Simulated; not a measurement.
# C2H4ClNOSi: a spread of methods and bases

How do the results and run time of C2H4ClNOSi respond when the settings are drawn wide?

Computed with an electronic-structure code, Gaussian basis. Level: the settings change from run to run.

### Step 1. The geometry

The structure was relaxed beforehand with PBE0-D4 in a triple-zeta def2 set.

10 atoms, charge 0, spin multiplicity 1.

Atoms are counted from 1 here; the program's logs count them from 0.

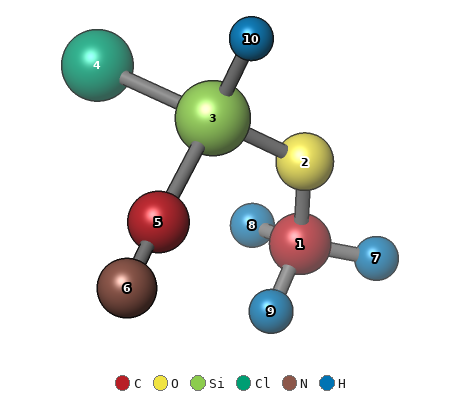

The geometry (carbon red, oxygen yellow, silicon green, chlorine teal, nitrogen brown, hydrogen blue); atoms are numbered from 1 in the order of the file.

As a file:

```
C    -0.37581   -1.18263    0.98868
O     0.76570   -0.62673    0.35694
Si    0.76237    0.44325   -0.84773
Cl   -0.14317   -0.26573   -2.52867
C    -0.23098    1.91969   -0.33591
N    -0.84691    2.82622    0.01793
H    -0.02767   -1.78996    1.82332
H    -0.93245   -1.81521    0.29263
H    -1.03475   -0.39677    1.36889
H     2.14666    0.83658   -1.13328
```

### Step 2. PBE0-DH/def2-SVPD

Options: a point charge of 2.00 e beside it.

File in.yaml:

```yaml
crystal:
  periodic: [false, false, false]
  atoms:
    - {symbol: C, position_ang: [-0.375813, -1.182631, 0.988676]}
    - {symbol: O, position_ang: [0.765695, -0.626733, 0.356942]}
    - {symbol: Si, position_ang: [0.762371, 0.443249, -0.847730]}
    - {symbol: Cl, position_ang: [-0.143168, -0.265733, -2.528670]}
    - {symbol: C, position_ang: [-0.230977, 1.919689, -0.335906]}
    - {symbol: N, position_ang: [-0.846905, 2.826222, 0.017933]}
    - {symbol: H, position_ang: [-0.027666, -1.789958, 1.823321]}
    - {symbol: H, position_ang: [-0.932448, -1.815210, 0.292627]}
    - {symbol: H, position_ang: [-1.034751, -0.396774, 1.368888]}
    - {symbol: H, position_ang: [2.146663, 0.836579, -1.133279]}
basis:
  gaussian: {orbitals: def2-SVPD, point_charges: [{charge: 2.00, position_ang: [6.743, 0.225, -0.581]}]}
hamiltonian: {xc: {name: PBE0-DH}}
output: {forces: true}
```

The run is started by

```sh
$ dft run in.yaml --threads 4 --pin off --events-out ev --progress --plain --max-ram 10444MiB
```

The log of the run:

```text
Functional definition: PBE0-DH
  name "PBE0-DH"
  cite "Brémond & Adamo, J. Chem. Phys. 135, 024106 (2011) doi:10.1063/1.3604569"
  cite "Perdew, Burke & Ernzerhof, Phys. Rev. Lett. 77, 3865 (1996) doi:10.1103/PhysRevLett.77.3865"
  parameter a = 1/2
  parameter c = 1/8
  exchange = (1 - a)*pbe_x + a*exact_x
  correlation = (1 - c)*pbe_c + c*(mp2_os + mp2_ss)
1615 factors; integrals over basis functions are off by at most 8.3e-4 eV
mean field evaluation 1: about -26044.2488 eV, gradient 4.6e1 eV
mean field evaluation 2: about -26044.5348 eV, gradient 4.6e1 eV
mean field evaluation 4: about -26048.6245 eV, gradient 9.4e0 eV
mean field evaluation 8: about -26048.8176 eV, gradient 1.1e0 eV
mean field evaluation 16: about -26048.8202 eV, gradient 1.8e-4 eV
mean field -26048.82020137 eV, -957.2764858758 hartree, gradient 3.4e-6 eV, S^2 0.000000; 0 other end points of the search recorded, 0 dependent functions left out
14 core orbitals not correlated: weight in the atoms' cores, before any rotation towards them, 1.000 or more for the frozen orbitals, at most 0.000 for the correlated occupied ones
reference -26048.82022785 eV, -957.2764868491 hartree; 17, 17 occupied and 135, 135 virtual orbitals, 1615 factors
second order -29.65847484 eV of doubles, -0.00000000 eV of singles
the calculation of the forces begins
Total energy: -26052.52753721 eV, -957.4127279550 hartree
Atom 0 at    -0.375813    -1.182631     0.988676 Å, force    -0.091110    -0.096609     0.095899 eV/Å
Atom 1 at     0.765695    -0.626733     0.356942 Å, force     0.433961    -0.371129     0.381871 eV/Å
Atom 2 at     0.762371     0.443249    -0.847730 Å, force    -1.003112     0.526011    -0.331593 eV/Å
Atom 3 at    -0.143168    -0.265733    -2.528670 Å, force     0.152657    -0.039434    -0.117889 eV/Å
Atom 4 at    -0.230977     1.919689    -0.335906 Å, force     0.630815    -0.621304    -0.286074 eV/Å
Atom 5 at    -0.846905     2.826222     0.017933 Å, force    -0.363634     0.586918     0.238477 eV/Å
Atom 6 at    -0.027666    -1.789958     1.823321 Å, force     0.007347    -0.048004     0.070172 eV/Å
Atom 7 at    -0.932448    -1.815210     0.292627 Å, force    -0.014382    -0.033198    -0.066014 eV/Å
Atom 8 at    -1.034751    -0.396774     1.368888 Å, force    -0.022193     0.080313     0.014646 eV/Å
Atom 9 at     2.146663     0.836579    -1.133279 Å, force     0.332421     0.009939    -0.003678 eV/Å
Dipole moment:    -0.239627    -0.535566     0.091974 e Å
```

It took 10 s on 4 threads of Arm Neoverse V1, shared host; peak memory 0.62 GiB.

Largest force 1.180 eV/Å, dipole 2.85 D.

### Step 3. B2GP-PLYP/def2-TZVPD

Set apart from the defaults: charge -1, multiplicity 2, atoms shaken by 0.03 Å, high accuracy.

File in.yaml:

```yaml
crystal:
  periodic: [false, false, false]
  atoms:
    - {symbol: C, position_ang: [-0.358781, -1.207964, 0.969286]}
    - {symbol: O, position_ang: [0.743300, -0.612222, 0.288588]}
    - {symbol: Si, position_ang: [0.817970, 0.474060, -0.836733]}
    - {symbol: Cl, position_ang: [-0.151972, -0.240221, -2.493157]}
    - {symbol: C, position_ang: [-0.240165, 1.918947, -0.351808]}
    - {symbol: N, position_ang: [-0.840842, 2.846368, 0.016665]}
    - {symbol: H, position_ang: [-0.041437, -1.773044, 1.816047]}
    - {symbol: H, position_ang: [-0.933760, -1.836748, 0.294115]}
    - {symbol: H, position_ang: [-1.004985, -0.405014, 1.369200]}
    - {symbol: H, position_ang: [2.172385, 0.852812, -1.173787]}
basis:
  gaussian: {orbitals: def2-TZVPD}
total_charge: -1
magnetization: {spin_polarized: true, initial_magnetization: 1}
hamiltonian: {xc: {name: B2GP-PLYP}}
accuracy: high
```

The command is unchanged.

The log of the run:

```text
Functional definition: B2GP-PLYP
  name "B2GP-PLYP"
  cite "Karton, Tarnopolsky, Lamère, Schatz & Martin, J. Phys. Chem. A 112, 12868 (2008) doi:10.1021/jp801805p"
  cite "Becke, Phys. Rev. A 38, 3098 (1988) doi:10.1103/PhysRevA.38.3098"
  cite "Lee, Yang & Parr, Phys. Rev. B 37, 785 (1988) doi:10.1103/PhysRevB.37.785"
  parameter a = 0.65
  parameter c = 0.36
  exchange = (1 - a)*b88_x + a*exact_x
  correlation = (1 - c)*lyp_c + c*(mp2_os + mp2_ss)
4433 factors; integrals over basis functions are off by at most 8.2e-9 eV
mean field evaluation 1: about -26049.0310 eV, gradient 3.1e1 eV
mean field evaluation 2: about -26049.1922 eV, gradient 3.1e1 eV
mean field evaluation 4: about -26053.8253 eV, gradient 6.4e0 eV
mean field evaluation 8: about -26054.0676 eV, gradient 8.8e-1 eV
mean field evaluation 16: about -26054.1176 eV, gradient 1.6e-1 eV
mean field evaluation 32: about -26054.1838 eV, gradient 8.4e-4 eV
mean field evaluation 64: about -26054.1825 eV, gradient 8.0e-2 eV
mean field evaluation 96: about -26054.1761 eV, gradient 6.5e-1 eV
mean field -26054.18377121 eV, -957.4735934320 hartree, gradient 8.4e-8 eV, S^2 0.752419; 8 other end points of the search recorded, 0 dependent functions left out
14 core orbitals not correlated: weight in the atoms' cores, before any rotation towards them, 1.000 or more for the frozen orbitals, at most 0.000 for the correlated occupied ones
reference -26054.18378878 eV, -957.4735940777 hartree; 18, 17 occupied and 244, 245 virtual orbitals, 4433 factors
second order -33.28268187 eV of doubles, -0.00000000 eV of singles
Total energy: -26066.16555426 eV, -957.9139158373 hartree
```

Wall time 2.2 min (4 threads of Arm Neoverse V1, shared host); peak memory 2.8 GiB.

⟨S²⟩ 0.752.

### Step 4. B3LYP/ANO-RCC-VTZP

This run has density fitting with cc-pVTZ-jkfit, high accuracy.

File in.yaml:

```yaml
crystal:
  periodic: [false, false, false]
  atoms:
    - {symbol: C, position_ang: [-0.375813, -1.182631, 0.988676]}
    - {symbol: O, position_ang: [0.765695, -0.626733, 0.356942]}
    - {symbol: Si, position_ang: [0.762371, 0.443249, -0.847730]}
    - {symbol: Cl, position_ang: [-0.143168, -0.265733, -2.528670]}
    - {symbol: C, position_ang: [-0.230977, 1.919689, -0.335906]}
    - {symbol: N, position_ang: [-0.846905, 2.826222, 0.017933]}
    - {symbol: H, position_ang: [-0.027666, -1.789958, 1.823321]}
    - {symbol: H, position_ang: [-0.932448, -1.815210, 0.292627]}
    - {symbol: H, position_ang: [-1.034751, -0.396774, 1.368888]}
    - {symbol: H, position_ang: [2.146663, 0.836579, -1.133279]}
basis:
  gaussian: {orbitals: ANO-RCC-VTZP, fitting: {mean_field: cc-pVTZ-jkfit}}
hamiltonian: {xc: {name: B3LYP}}
accuracy: high
```

Launched as before.

The log of the run:

```text
Functional definition: B3LYP
  name "B3LYP"
  cite "Stephens, Devlin, Chabalowski & Frisch, J. Phys. Chem. 98, 11623 (1994) doi:10.1021/j100096a001"
  cite "Becke, Phys. Rev. A 38, 3098 (1988) doi:10.1103/PhysRevA.38.3098"
  cite "Lee, Yang & Parr, Phys. Rev. B 37, 785 (1988) doi:10.1103/PhysRevB.37.785"
  cite "Vosko, Wilk & Nusair, Can. J. Phys. 58, 1200 (1980) doi:10.1139/p80-159"
  parameter a0 = 0.2
  parameter ax = 0.72
  parameter ac = 0.81
  exchange = (1 - a0 - ax)*slater_x + ax*b88_x + a0*exact_x
  correlation = (1 - ac)*vwn_rpa_c + ac*lyp_c
678 factors; integrals over basis functions are off by at most 4.4e-1 eV
mean field evaluation 1: about -26132.2220 eV, gradient 6.9e1 eV
mean field evaluation 2: about -26114.9013 eV, gradient 1.1e2 eV
mean field evaluation 4: about -26141.1138 eV, gradient 1.0e1 eV
mean field evaluation 8: about -26141.3154 eV, gradient 1.9e-1 eV
mean field evaluation 16: about -26141.3155 eV, gradient 1.4e-5 eV
mean field -26141.31550327 eV, -960.6756255252 hartree, gradient 7.4e-8 eV, S^2 0.000000; 0 other end points of the search recorded, 0 dependent functions left out
reference -26141.31555474 eV, -960.6756274167 hartree; 31, 31 occupied and 213, 213 virtual orbitals, 678 factors
Total energy: -26141.31555474 eV, -960.6756274167 hartree
Relativity: scalar
```

Wall time 10 s (4 threads of Arm Neoverse V1, shared host).

### Step 5. B97M-V/ANO-RCC-VTZP

Set apart from the defaults: unrestricted orbitals, relativity set to none, high accuracy, the search for lower states set to light.

in.yaml, as its differences from that of step 4:

```diff
@@ -14,4 +14,7 @@
 basis:
-  gaussian: {orbitals: ANO-RCC-VTZP, fitting: {mean_field: cc-pVTZ-jkfit}}
-hamiltonian: {xc: {name: B3LYP}}
+  gaussian: {orbitals: ANO-RCC-VTZP}
+magnetization: {spin_polarized: true, initial_magnetization: 0}
+hamiltonian: {xc: {name: B97M-V}, pseudopotentials: {relativity: none}}
 accuracy: high
+scf: {lower_state_search: light}
+output: {forces: true}
```

Same command.

The log of the run:

```text
Functional definition: B97M-V
  name "B97M-V"
  cite "Mardirossian & Head-Gordon, J. Chem. Phys. 142, 074111 (2015) doi:10.1063/1.4907719"
  cite "Becke, J. Chem. Phys. 107, 8554 (1997) doi:10.1063/1.475007"
  cite "Vydrov & Van Voorhis, J. Chem. Phys. 133, 244103 (2010) doi:10.1063/1.3521275"
  # Of w^i u^j: cxij and so on, Table III.
  parameter cx00 = 1.000
  parameter cx01 = 1.308
  parameter cx02 = 1.901
  parameter cx10 = 0.416
  parameter cx11 = 3.070
  parameter css00 = 1.000
  parameter css02 = -1.855
  parameter css10 = -5.668
  parameter css32 = -20.497
  parameter css42 = -20.364
  parameter cos00 = 1.000
  parameter cos01 = 1.573
  parameter cos03 = -6.298
  parameter cos10 = 2.535
  parameter cos32 = -6.427
  parameter b = 6.0
  parameter c = 0.01
  gx(w, u) = cx00 + cx01*u + cx02*u^2 + (cx10 + cx11*u)*w
  gss(w, u) = css00 + css02*u^2 + css10*w + (css32*w^3 + css42*w^4)*u^2
  gos(w, u) = cos00 + cos01*u + cos03*u^3 + cos10*w + cos32*w^3*u^2
  exchange = spin_sum(e_x_unif_s*gx(b97_w, b97_u_x))
  correlation = spin_sum(e_c_pw_mod_same_spin*gss(b97_w, b97_u_same))
      + integral(e_c_pw_mod_opposite_spin*gos(b97_w_opposite, b97_u_opposite)) + vv10(b, c)
4572 factors; integrals over basis functions are off by at most 3.7e-9 eV
mean field evaluation 1: about -26052.3314 eV, gradient 4.7e1 eV
mean field evaluation 2: about -26030.2124 eV, gradient 8.5e1 eV
mean field evaluation 4: about -26060.7917 eV, gradient 1.0e1 eV
mean field evaluation 8: about -26061.2179 eV, gradient 2.1e-1 eV
mean field evaluation 16: about -26061.2181 eV, gradient 1.1e-4 eV
mean field -26061.21807454 eV, -957.7320993112 hartree, gradient 5.2e-8 eV, S^2 0.000000; 0 other end points of the search recorded, 0 dependent functions left out
the calculation of the forces begins
reference -26061.21808625 eV, -957.7320997416 hartree; 31, 31 occupied and 213, 213 virtual orbitals, 4572 factors
WARN: the results are in doubt because the basis set is contracted for relativity, which is off
Total energy: -26061.21808625 eV, -957.7320997416 hartree
Atom 0 at    -0.375813    -1.182631     0.988676 Å, force    -0.208666    -0.096504     0.106040 eV/Å
Atom 1 at     0.765695    -0.626733     0.356942 Å, force     0.118300    -0.033166     0.016467 eV/Å
Atom 2 at     0.762371     0.443249    -0.847730 Å, force    -0.032659     0.202428    -0.020029 eV/Å
Atom 3 at    -0.143168    -0.265733    -2.528670 Å, force     0.013361    -0.018463     0.016041 eV/Å
Atom 4 at    -0.230977     1.919689    -0.335906 Å, force     0.151091    -0.210376    -0.073984 eV/Å
Atom 5 at    -0.846905     2.826222     0.017933 Å, force    -0.073322     0.104043     0.044861 eV/Å
Atom 6 at    -0.027666    -1.789958     1.823321 Å, force    -0.075329     0.138242    -0.190187 eV/Å
Atom 7 at    -0.932448    -1.815210     0.292627 Å, force     0.101088     0.121382     0.137472 eV/Å
Atom 8 at    -1.034751    -0.396774     1.368888 Å, force     0.119914    -0.150975    -0.072438 eV/Å
Atom 9 at     2.146663     0.836579    -1.133279 Å, force    -0.113776    -0.056611     0.035757 eV/Å
Dipole moment:     0.159998    -0.551238     0.074437 e Å
In doubt: the basis set is contracted for relativity, which is off
```

Wall time 4.7 min (4 threads of Arm Neoverse V1, shared host); peak memory 2.9 GiB.

Largest force 0.269 eV/Å, dipole 2.78 D, ⟨S²⟩ 0.000. The log holds a warning on this run.

[end of part 1 of 2]
